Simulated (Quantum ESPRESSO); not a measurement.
# How the atoms of WN₂ vibrate

WN₂, hexagonal, space group P6̄m2 (No. 187). Drawn are two of the zone-centre modes. The arrows give direction and relative size of each atom's displacement. Modes computed with LDA in Quantum ESPRESSO (a plane-wave cutoff of 980 eV and 9 × 9 × 6 k-points), at the computed lattice constants.

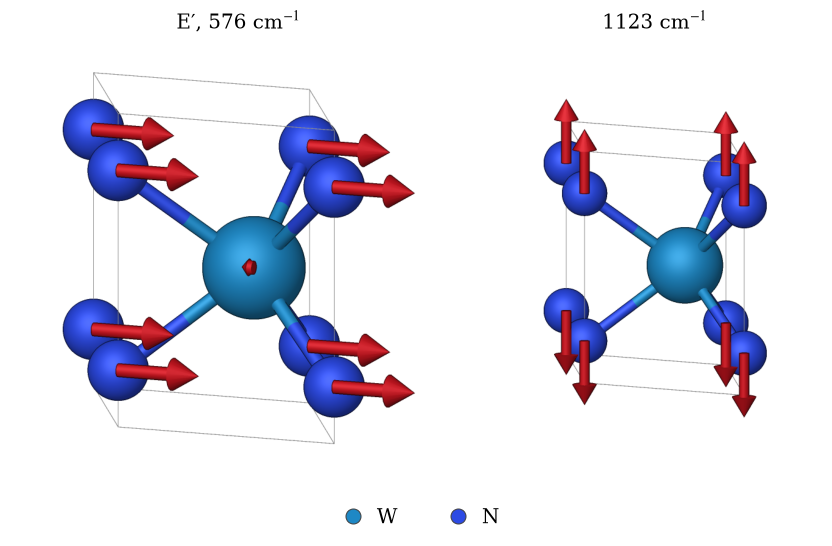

- The E′ mode at 576 cm⁻¹ is twofold, so the motion can also point elsewhere; in it N has 87 % of the kinetic energy. It absorbs infrared light.
- The mode at 1123 cm⁻¹: the W atom stays at rest and the N atoms move. It absorbs no infrared light.
- For polar vibrations these are the transverse frequencies; the longitudinal partner, which the crystal's own electric field lifts, lies higher.

The structure is taken as given: this run doesn't tell whether it is the form that the compound takes at room conditions.

Measured cost of this study's runs, whether or not they are used above (LDA, WN2, 3 atoms, k-mesh 9×9×6, cutoff 72 Ry), on shared hosts:

| program | run | hardware | wall time |
| --- | --- | --- | --- |
| Quantum ESPRESSO's pw.x | SCF | 4 MPI ranks of Arm Neoverse V2 | 8 s |
| Quantum ESPRESSO's ph.x | phonons by linear response | 4 MPI ranks of Arm Neoverse V2 | 2.6 min |
| Quantum ESPRESSO's dynmat.x | zone-centre modes, IR and Raman | 1 thread of Arm Neoverse V2 | 0.47 s |

Each time is that of one step. Some steps read the files of earlier runs, which need not all be listed here.

[This study's Quantum ESPRESSO runs used version 7.5.]
